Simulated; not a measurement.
# Bands by layer and vacuum level of trilayer T-CdBr2, part 4 of 4

How far below the vacuum do the levels of trilayer T-CdBr2 lie, and where along the normal do they sit? Spin–orbit coupling is left out of the bands unless a step names it.

DFT, LDA, plane-wave PAW, default files, scalar-relativistic (the session's first sound run).

So far, gap on the k-mesh (eV): step 2 (the crystal that the slab is cut from) 2.58.

### 5. With r²SCAN

This step: DFT, r2SCAN, plane-wave PAW, default files, scalar-relativistic.

The run is repeated with r²SCAN on the same cell, to see how much the levels hang on the functional.

File input.yaml:

```yaml
crystal:
  lattice:
    - [3.8472378157, 0.0, 0.0]
    - [-1.9236189078, 3.3318056828, 0.0]
    - [0.0, 0.0, 31.3550648528]
  atoms:
    - { symbol: Br, position: [0.6666666667, 0.3333333333, 0.7367858468] }
    - { symbol: Cd, position: [0.0, 0.0, 0.6869333773] }
    - { symbol: Br, position: [0.3333333333, 0.6666666667, 0.63726099] }
    - { symbol: Br, position: [0.0, 0.0, 0.5495757047] }
    - { symbol: Cd, position: [0.6666666667, 0.3333333333, 0.5] }
    - { symbol: Br, position: [0.3333333333, 0.6666666667, 0.4504242953] }
    - { symbol: Br, position: [0.0, 0.0, 0.36273901] }
    - { symbol: Cd, position: [0.3333333333, 0.6666666667, 0.3130666227] }
    - { symbol: Br, position: [0.6666666667, 0.3333333333, 0.2632141532] }
kpoints:
  mp_grid: { grid: [12, 12, 1] }
scf:
  occupations: { method: fermi_dirac, width: 0.02 }
  n_extra_bands: 13
hamiltonian:
  xc: r2scan
  pseudopotentials: { kind: paw }
output:
  forces: true
  write_potential: true
  volumetric_format: []
  eigenstates:
    kpoints:
      - [0.33333333, 0.33333333, 0.0]
      - [0.31666667, 0.31666667, 0.0]
      - [0.3, 0.3, 0.0]
      - [0.28333333, 0.28333333, 0.0]
      - [0.26666667, 0.26666667, 0.0]
      - [0.25, 0.25, 0.0]
      # [... 40 more points ...]
      - [0.36666667, 0.26666667, 0.0]
      - [0.35, 0.3, 0.0]
    e_range: [-8.0, 6.0]
    unfold:
      supercell_matrix: [[1, 0, 0], [0, 1, 0], [0, 0, 1]]
      layers:
        axis: 3
        edges: [0.135643, 0.337903, 0.425311, 0.574689, 0.662097, 0.864356]
```

Launch:

```sh
> dft run input.yaml --threads 2 --pin off --max-ram 6144MiB --backend cpu --events-out ev --progress --plain --runs-dir out
```

Numbers of over 12 decimals in the logs are rounded to 6 here.

The program printed:

```text
[...]
Crystal: 9 atoms, lattice volume = 401.917 Å³
Basis set: ecut = 500 eV, 10033 PW (Γ), exchange–correlation on 120×120×960 points (64 copies of the dense FFT grid, shifted against one another)
Bands: 64, of which v1, the nominal top of the filled ones, is band 51 counted from 1 (50 counted from 0)
Symmetry: 12 space group operations
[...]
k-points: 19 of 144
[...]
SCF iter   1: F=—  HF=-41570.645020 eV  |F-HF|=—  |Δ(HF+E_count)|=         —  Δρ=3.95e-3  dr2=7.00e-2  dr2_τ=6.23e-2  ethr=1.77e-3  ⟨swp⟩=12.1  Hψ=6680  notcnv=0  defer=26
[...]
SCF iter   7: F=-41570.694939 eV  HF=-41570.694939 eV  |F-HF|=5.86e-9  |Δ(HF+E_count)|=   1.42e-7  Δρ=2.50e-6  dr2=3.02e-8  dr2_τ=7.91e-10  ethr=9.80e-11  ⟨swp⟩=23.9  Hψ=10693  notcnv=0
SCF 1 converged in 7 iterations: F = -41570.694939 eV  dr2 = 3.02e-8
[...]
SCF converged after 7 iterations
Free energy (F): -41570.694939 eV
[...]
Internal energy: -41570.694939 eV  (E = F + TS)
E sigma→0 (E₀):  -41570.694939 eV
Fermi energy:    1.955395 eV
[...]
--- Forces (eV/Å), atoms counted from 1 ---
  atom   1  Br    -0.00000000     0.00000000     0.54756048
  atom   2  Cd    -0.00000000     0.00000000     0.06329075
  atom   3  Br    -0.00000000    -0.00000000    -0.18038585
  atom   4  Br     0.00000000    -0.00000000     0.20771689
  atom   5  Cd     0.00000000    -0.00000000     0.00000000
  atom   6  Br     0.00000000     0.00000000    -0.20771689
  atom   7  Br     0.00000000     0.00000000     0.18038585
  atom   8  Cd     0.00000000    -0.00000000    -0.06329075
  atom   9  Br     0.00000000    -0.00000000    -0.54756048
  max |Σ_I F_I| component: 1.11e-16 eV/Å
--- Band table (eV; the first three rows and the last of 19) ---
  k-point 0: bands = [... 47 lower, -0.0768, -0.0768, -0.0080, -0.0080, 3.8673, 4.3723, 4.9959, 5.9823, ... 9 higher]
  k-point 1: bands = [... 47 lower, -0.2201, -0.1813, -0.0928, -0.0137, 4.1721, 4.5884, 5.0994, 6.2839, ... 9 higher]
  k-point 2: bands = [... 47 lower, -0.2897, -0.1334, -0.1189, -0.0297, 4.7844, 4.9798, 5.2119, 6.9098, ... 9 higher]
  k-point 18: bands = [... 47 lower, -0.7154, -0.6829, -0.3582, -0.3582, 5.0600, 5.1730, 5.1730, 7.7710, ... 9 higher]
```

The job ended after 90 s (2 threads of Arm Neoverse V1, shared host; peak memory 1.7 GiB; 3 min of CPU time).

This step gave:

- free energy: -41570.6949 eV
- Fermi energy: 1.955 eV
- gap on the k-mesh: 3.875 eV
- ionisation potential, upper face: 7.319 eV
- upper vacuum level less the lowest empty level (Kohn–Sham affinity): 3.444 eV
- ionisation potential, lower face: 7.319 eV

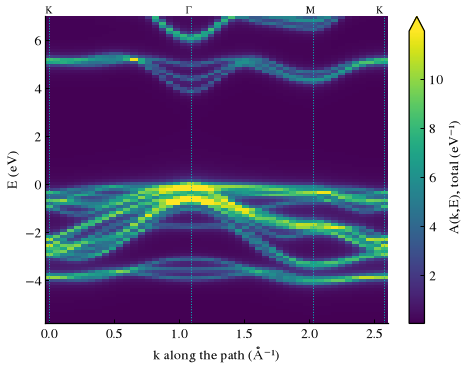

A(k,E), total over k along the path and E. Zero: valence-band maximum.

Peaks of A(k,E) at the labelled points: for each region the eleven nearest the zero at most, each over 6 % of that point's highest, and the highest may be left out; weight and spread sum the levels within three half widths or 0.3 eV, so near peaks share levels. Peaks of the spectral function, the first 40 of 90 rows:

```
point  weight on  E (eV)  A (1/eV)  weight near the peak  rms spread of levels (eV)
    K      total   -3.86     11.34                     3                      0.022
    K      total   -2.94        10                     3                       0.06
    K      total   -2.58     12.38                     4                      0.103
    K      total   -2.26     12.57                     3                      0.013
    K      total   -0.98     8.698                     3                      0.123
    K      total    -0.7      8.73                     4                      0.139
    K      total   -0.36     8.532                     2                          0
    K      total    5.18     9.262                     3                      0.053
    K        top   -3.84     2.264                 0.567                      0.003
    K        top   -2.94     1.545                 0.432                      0.059
    K        top   -2.82     1.319                 1.297                      0.157
    K        top   -2.58     3.426                 1.006                      0.085
    K        top   -2.26     2.393                 0.555                      0.011
    K        top   -0.96     1.504                 1.001                       0.13
    K        top    -0.7     2.768                 1.001                       0.13
    K        top   -0.36     1.131                  0.24                          0
    K        top    5.18     2.801                  0.71                      0.013
    K     middle    -3.9     3.919                 0.993                      0.011
    K     middle   -2.94     4.511                 1.297                      0.052
    K     middle   -2.58     1.553                  0.53                      0.123
    K     middle   -2.26     4.762                 1.187                      0.013
    K     middle   -0.98     2.975                 0.737                      0.024
    K     middle   -0.36     3.624                 0.898                          0
    K     middle    5.06     3.425                 0.881                       0.02
    Γ      total   -3.94     4.211                     1                          0
    Γ      total   -3.58     4.295                     1                          0
    Γ      total   -3.12     4.205                     1                          0
    Γ      total   -1.76     4.247                     1                          0
    Γ      total   -1.04     5.311                     3                      0.139
    Γ      total   -0.64     14.74                     7                       0.12
    Γ      total   -0.06     16.07                     6                      0.076
    Γ      total    3.88     4.101                     1                          0
    Γ      total    4.38     4.184                     1                          0
    Γ      total       5     4.152                     1                          0
    Γ      total    6.12     8.738                     3                      0.064
    Γ        top   -3.94     0.552                 0.122                          0
    Γ        top   -3.58     1.267                 0.306                          0
    Γ        top   -3.12     1.028                 0.245                          0
    Γ        top   -1.76      0.89                 0.211                          0
    Γ        top   -1.04     1.296                 0.403                      0.136
```

The planar mean, electrostatic potential oscillates, so the rows of the table below give means over windows of 2 Å about each position, cut where the curve ends. Its maxima inside the range that stand out by 2 % of the span (Å: eV): 9.1: -1.46, 10.5: -1.60, 12.8: 6.15, 15.0: -1.59, 16.3: -1.59, 18.6: 6.15, 20.9: -1.60, 22.2: -1.46. Its minima: 8.4: -6.95, 9.8: -3.55, 11.4: -7.05, 14.2: -7.02, 15.7: -3.57, 17.1: -7.02, 20.0: -7.05, 21.6: -3.55, 23.0: -6.95.

From the valence-band maximum. Planar mean, electrostatic potential against z; means over each step:

```
z (Å)  planar mean, electrostatic potential (eV)
    0                                       7.32
    2                                       7.32
    4                                       7.32
    6                                       7.20
    8                                      -1.58
   10                                      -2.66
   12                                     0.0424
   14                                      -2.22
   16                                      -2.99
   18                                      0.847
   20                                      -2.73
   22                                      -3.25
   24                                       2.14
   26                                       7.30
   28                                       7.32
   30                                       7.32
```

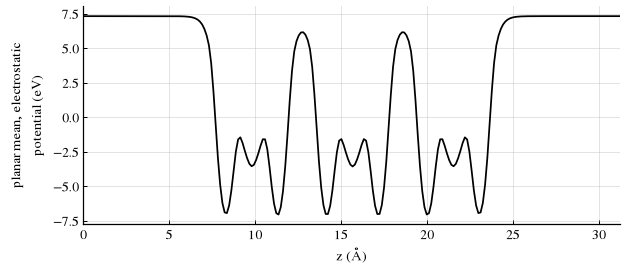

Planar mean, electrostatic potential, plotted against z.

Levels are drawn here with a half width of 0.08 eV, so heights of A(k,E) don't compare between steps with other widths.

Side by side:

```
                                                                quantity  this run  base run  difference
                                   ionisation potential, upper face (eV)    7.3193    7.1136       0.206
upper vacuum level less the lowest empty level (Kohn–Sham affinity) (eV)     3.444    4.2267      -0.783
                                                  gap on the k-mesh (eV)    3.8753    2.8869       0.988
```

One result that differs is the gap on the k-mesh, 3.88 eV against 2.89 eV.

### 6. Summary of results

| Property | Result |
| --- | --- |
| ionisation potential | 7.11 eV |
| electron affinity (Kohn–Sham) | 4.23 eV |
| Cd 4d centre of the filled part above −10 eV, from the plotted curve, middle | -6.76 eV |

The valence top of trilayer T-CdBr2 lies 7.11 eV below the vacuum and the lowest empty level 4.23 eV. The gap on the path is direct at Γ. The scalar-relativistic gap is 0.30 eV wider than in the crystal as given, the usual direction, since the bands that disperse along the stacking narrow in few sheets; relaxation of the sheet may add to it. At 21.2 eV the valence spectrum has its highest listed peaks within 10.8 eV at 0.4 eV (Br 4p), 1.7 eV (Br 4p), 3.0 eV (Br 4p), 3.9 eV (Br 4p) and 7.0 eV (Cd 4d). At 1486.7 eV the valence spectrum has its highest listed peak within 13 eV at 6.9 eV (Cd 4d). The shell named is the one with most of the intensity, cross sections included, not always the one with most states there. In the main run, from 1486.7 eV towards hard X-rays the Br 4s share grows by 31 points, as its cross section falls more slowly with photon energy than those of the shells it gains on. With r²SCAN, the ionisation potential moves from 7.11 to 7.32 eV. The structure comes from a computed Materials Project entry, not from a measurement. Semilocal functionals put filled localised shells such as Cd 4d too near the top of the filled states. Spin–orbit coupling is left out, which matters for the heavy atoms here. The affinity uses the Kohn–Sham gap, which is too small, so the true affinity is lower and the true ionisation potential usually higher.

[Logs are printed without paths, hosts, clocks, repeated set-up lines and the standing remarks that a program may print on its own settings, such as how far it seeks lower states.]

[Hosts, paths, dates, database ids (printed as entryN), source tags and the programs' standing remarks are cut or masked in the printed files.]

[Maps of the electrostatic potential energy from the program leave out the sawtooth potential of an applied field or a dipole correction, so their vacuum need not be flat; work functions include it.]
